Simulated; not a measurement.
**C (Fd-3m):Li_i (void), thermodynamic levels from a 128-atom cell**

Wanted: the transition levels of a interstitial in C (Fd-3m), from a cell of 128 host atoms with 1 Li put in.

Main program and level: unnamed code; place-levels on PBEsol runs: charge-transition levels and formation energies with image-charge correction and potential alignment at the atomic sites; PAW set soft_1.

Experimental background.

For C, diamond (bulk crystal), “Enhanced Electron Emission Performance and Air‐Surface Stability in ScO‐Terminated Diamond for Thermionic Energy Converters” (2024, pmc:11600692) quotes earlier work: band gap (experimental band gap used as input) 5.47 eV [Literature experimental gap used as input, no source or temperature given; indirect gap …].

This is a report of a sequence of runs, with most program output left out.

**1. Set-up**

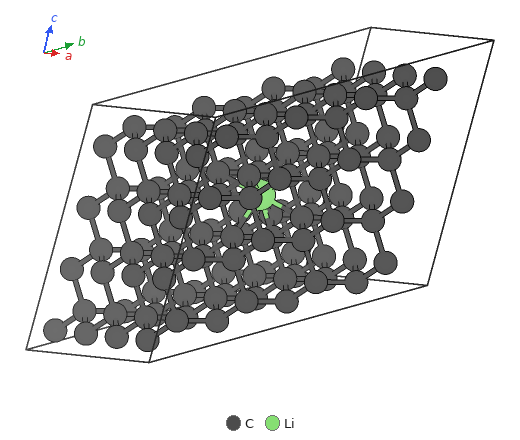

The starting structure, seen slightly off an axis (carbon dark grey, lithium green).

The cell holds 129 atoms: 128 C and 1 Li. Cell: a = 10.052 Å, b = 10.052 Å, c = 10.052 Å, α = 60.0°, β = 60.0°, γ = 60.0°. It derives from C (space group Fd-3m). Nearest the centre at fractional (0.188, 0.688, 0.688): Li129 at 0.00 Å, C61 at 1.54 Å, C55 at 1.54 Å, C31 at 1.54 Å, C63 at 1.54 Å, C54 at 1.78 Å, C56 at 1.78 Å, C62 at 1.78 Å.

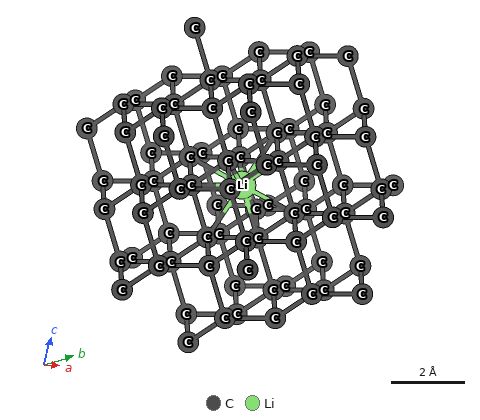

The atoms within 5 Å of the centre.

Screening for the image-charge correction: ε∞ = 5.87, ε0 = 5.87, from a response run on this crystal (DFPT, PBEsol) at that run's own cell.

The cell's shortest repeat is 10.1 Å.

**2. The runs of each charge state**

A transition level is the Fermi level at which two charge states cost the same, so each charge needs its own total energy, at its own relaxed structure.

Each atom starts 0.05 Å or so off its site in a random direction: a symmetric start keeps its symmetry, and would miss off-centre moves and Jahn–Teller distortions. Forces are taken at one point at (¼, ¼, ¼). The cell holds 1 electron fewer than the neutral one, with a uniform background that keeps it neutral on the whole.

The sampling was tested on the host first: at the k-points planned (1x1x1 shifted 0.25 0.25 0.25) its energy lies 0.034 eV an atom from the dense-mesh value, so the final energies take a denser sampling.

One state's input; the others differ in charge, spin, start and seed, and in occupations where the table says so.

qp1.relax/input.yaml

```yaml
crystal:
  lattice:
    - [0.0, 1.77688093, 1.77688093]
    - [1.77688093, 0.0, 1.77688093]
    - [1.77688093, 1.77688093, 0.0]
  atoms:
    - { symbol: C, position: [0.0, 0.0, 0.0] }
    - { symbol: C, position: [0.25, 0.25, 0.25] }
  supercell: [4, 4, 4]
  defects:
    - { interstitial: { symbol: Li, position: [0.1875, 0.6875, 0.6875] } }
total_charge: 1
basis:
  ecutwfc: 420
  xc_grid: 2
hamiltonian:
  xc: pbesol
  pseudopotentials: { kind: paw, paw: { folder: soft_1 }, xc_functional: pbe }
kpoints:
  mp_grid: { grid: [1, 1, 1], shift: [0.25, 0.25, 0.25] }
scf:
  occupations: { method: fixed }
  max_iter: 60
output:
  forces: true
  charged_corrections: { epsilon: 5.87, static_epsilon: 5.87 }
relax:
  f_tol: 0.02
  max_steps: 80
  random_displacement: { amplitude: 0.05, seed: 927 }
checkpoint:
  write: "../qp1.relax.run"
  compress: false
  write_wavefunctions: true
  write_every: 100000
```

The run is started by

```bash
$ dft run input.yaml --threads 4 --pin off --max-ram 7536MiB --backend cpu --events-out ev --progress --plain --runs-dir out
```

The relaxed structure is kept and the sampling changed to a 2×2×2 shifted mesh.

The run of this state that the levels use, under PBEsol:

qp1.point/input.yaml

```yaml
crystal:
  checkpoint: "../qp1.relax.run"
  host: checkpoint
total_charge: 1
basis:
  ecutwfc: 420
  xc_grid: 2
hamiltonian:
  xc: pbesol
  pseudopotentials: { kind: paw, paw: { folder: soft_1 }, xc_functional: pbe }
kpoints:
  mp_grid: { grid: [2, 2, 2], shift: [0.5, 0.5, 0.5] }
scf:
  occupations: { method: fermi_dirac, width: 0.01 }
  max_iter: 60
output:
  forces: true
  eigenvalues: true
  charged_corrections:
    epsilon: 5.87
    static_epsilon: 5.87
    defect_position: [0.1875, 0.6875, 0.6875]
  eigenstates: { localisation: true }
  populations: true
  band_densities: [{ bands: [v1, v1] }, { bands: [c1, c1] }]
  write_density: true
  write_potential: true
  volumetric_format: npy
checkpoint:
  read: "../qp1.relax.run"
  write: "../qp1.point.run"
  compress: false
  write_wavefunctions: false
  write_every: 100000
```

Relaxations under PBEsol at one point at (¼, ¼, ¼); times on 4 threads of Arm Neoverse V2, shared host:

```csv
charge,moment (μB),occupations,outcome,steps,largest displacement against the far atoms (Å),time
0,1,fixed,converged,26,0.25,10 min
+1,0,fixed,converged,7,0.08,76 s
```

Single points under PBEsol at a 2×2×2 shifted mesh; times on 4 threads of Arm Neoverse V2, shared host:

```csv
charge,moment (μB),occupations,outcome,time
0,1,fermi-dirac,converged,3.9 min
+1,0,fermi-dirac,converged,1.8 min
```

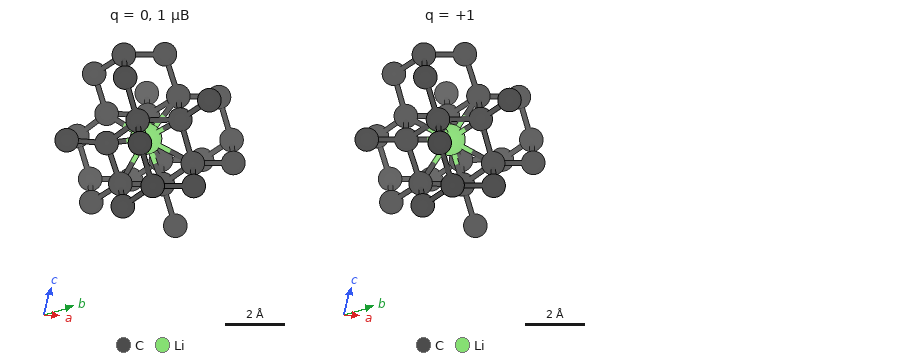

The structures near the centre after relaxation with PBEsol, by charge.

Distances (Å) from Li129 to the nearest atoms after relaxation with PBEsol:

```csv
charge,moment (μB),1.,2.,3.,4.,5.,6.
0,1,C 1.61,C 1.62,C 1.67,C 1.67,C 1.78,C 1.82
+1,0,C 1.62,C 1.62,C 1.62,C 1.62,C 1.83,C 1.83
```

**3. Levels against the band edges, PBEsol**

A charged cell interacts with its images and the background, and its potential has another zero than the host's. place-levels removes the first by a point-charge model, screened by the static dielectric constant since the ions have relaxed around the charge, and the second by comparing potentials at atoms far from the defect.

The host is a run of the defect-free crystal in the same cutoffs, grids and k-points, so that basis and sampling errors cancel in part in the differences. The host is run in a cell of 2 atoms on a matching mesh. Its band edges are searched through the zone by a band path, so the gap is smaller than, or equal to, that on the mesh. Chemical potentials are energies per atom of Li (bcc), run with the same functional and cutoff.

levels.point.yaml

```yaml
host:
  run: host.point.run
states: [q0_M1.point.run, qp1.point.run]
geometry_from:
  q0_M1.point.run: q0_M1.relax.run
  qp1.point.run: qp1.relax.run
  host.point.run: host.relax.run
chemical_potentials:
  Li:
    energy: -202.997011
    dataset: <sha256 of the dataset>
epsilon: 5.87
static_epsilon: 5.87
vertical:
  - { from: qp1.point.run, to: qp1.point_neutral.run }
```

The run is started by

```bash
$ dft place-levels levels.point.yaml -- --threads 4 --pin off --max-ram 7536MiB
```

The job ended after 0.23 s (4 threads of Arm Neoverse V2, shared host).

Levels between the charges placed, in eV above the valence top:

```csv
,gap (eV),(+1/0)
PBEsol,4.02,4.00
```

Corrections by state:

```csv
charge,moment (μB),image terms and alignment (eV),band filling (eV),ε used,"over the lowest of its charge, as the program ranks them, band filling apart (eV)"
+1,0.0,0.447,-,5.87,0.000
0,1.0,0.032,-,-,0.000
```

The charged structures listed were also run neutral, and place-levels reads from each pair, by the potential or the spins, how wide the charge is by which they differ; that can be the carrier of either run.

```csv
charge,rms radius (Å),spread where it is widest against the cell (Å),wide from (Å),reading
+1,4.9,2.84,1.42,wide
```

The neutral runs of these pairs need not share the spin of the lowest neutral state, and very wide values only mean spread over the cell.

From the program's caveats on the states, each cut to its opening words:

- charge +1: how wide its charge is, is not read beside other atoms or cores, and a band state would take no correction

Chemical potentials of the elements' reference phases, run alike. Formation energies (elemental references), with the Fermi level at the valence top and at the conduction bottom (gap 4.02 eV):

```csv
charge,at valence top (eV),at conduction bottom (eV),correction included (eV)
+1,4.43,8.45,0.45
0,8.42,8.42,0.03
```

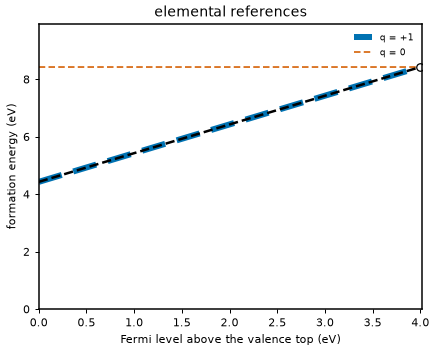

Formation energy against Fermi level; the thick line follows the lowest charge state and circles mark the transition levels.

The charge transition levels (eV, zero at the valence-band top of the host):

```csv
,conduction bottom,valence top
Li_i (void),4.02,0.00
```

```csv
,level,energy (eV)
Li_i (void),(+1/0),4.00
```

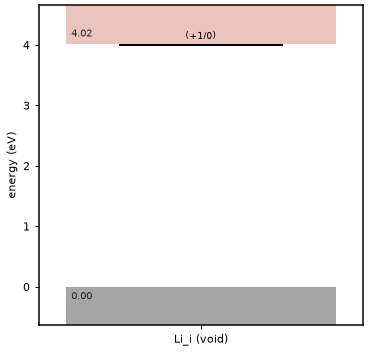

Charge transition levels. Shaded: valence and conduction bands.

**4. Effect of the sampling**

The relaxations' own energies give the levels at their sampling, for comparison.

levels.relax_mesh.yaml

```yaml
host:
  run: host.relax.run
states: [q0_M1.relax.run, qp1.relax.run]
chemical_potentials:
  Li:
    energy: -202.997011
    dataset: <sha256 of the dataset>
```

The run is started by

```bash
$ dft place-levels levels.relax_mesh.yaml -- --threads 4 --pin off --max-ram 7536MiB
```

The job ended after 0.09 s (4 threads).

Levels between neighbouring charges, in eV above the valence top:

```csv
,gap (eV),(+1/0)
"one point at (¼, ¼, ¼)",4.01,3.81
a 2×2×2 shifted mesh,4.02,4.00
```

Going from one point at (¼, ¼, ¼) to a 2×2×2 shifted mesh moves the levels that carry no band-filling term by up to 0.19 eV and formation energies against the elements by up to 0.17 eV.

**5. Outcome**

- gap of the host: 4.02 eV (PBEsol)
- level (plus 1/0): 4.00 eV above the valence top
- lowest of the charges placed, just above the valence top (0.02 eV): +1
- lowest of the charges placed, just below the conduction bottom (0.02 eV): 0
- lowest formation energy at mid-gap of the charges run, elemental references: 6.44 eV
- standing of these levels: doubtful, see below

**Reading.** Of the charges placed (0 and +1), the lowest changes at 4.00 eV (+1/0) above the valence top, in a gap of 4.02 eV. A neutral run at a charged structure lies 0.09 eV below the neutral state placed. Unless it holds a band carrier, charge 0 isn't at its lowest here, and with that energy the steps would read (+1/0) 3.91 eV, which can change which charges are lowest. (+1/0) lies nearer to a band edge than the share of the finite-size correction in it (0.41 eV), and that correction holds for a localised charge alone. (+1/0) lies 0.02 eV from a band edge, less than the doubt on such levels. Charges above +1 and below 0 were not placed, so these runs say nothing of levels that involve them. States placed: +1 at 0 μB; 0 at 1 μB. Other spin states or structures, where not listed, weren't placed. Li is taken at its element; compounds, which aren't counted here, bound the chemical potentials and would shift these formation energies. Going from one point at (¼, ¼, ¼) to a 2×2×2 shifted mesh moves the levels that carry no band-filling term by up to 0.19 eV and formation energies against the elements by up to 0.17 eV. Keep in mind: PBEsol makes the gap too small and tends to spread out bound carriers; force components of up to 0.15 eV/Å remain in a run at the final settings.

Comparison with the measured values:

| quantity | measured | PBEsol |
| --- | --- | --- |
| band gap (least gap of the host) (eV) | 5.47 | 4.02 (-1.45 eV) |

Measured values from pmc:11600692 (2024).

How well it matches: The band gap is off by -1.45 eV: a clear miss. Local and semilocal functionals usually give gaps below the measured ones. Zero-point and thermal motion shift the measured gap.

[Logs are printed without paths, hosts, clocks, repeated set-up lines and the standing remarks that a program may print on its own settings, such as how far it seeks lower states.]

[Hosts, paths, dates, database ids (printed as entryN), source tags and the programs' standing remarks are cut or masked in the printed files.]

[Where a table of states has a column of steps, it counts the stored structures, which are thinned; the runs took as many ionic steps or more.]

[A defect's name tells the site on which it was built; relaxed atoms can leave that site.]

[For some hosts the program warned that the k-mesh of the response run may be too coarse for force constants and the static dielectric constant; such warnings are not shown here.]
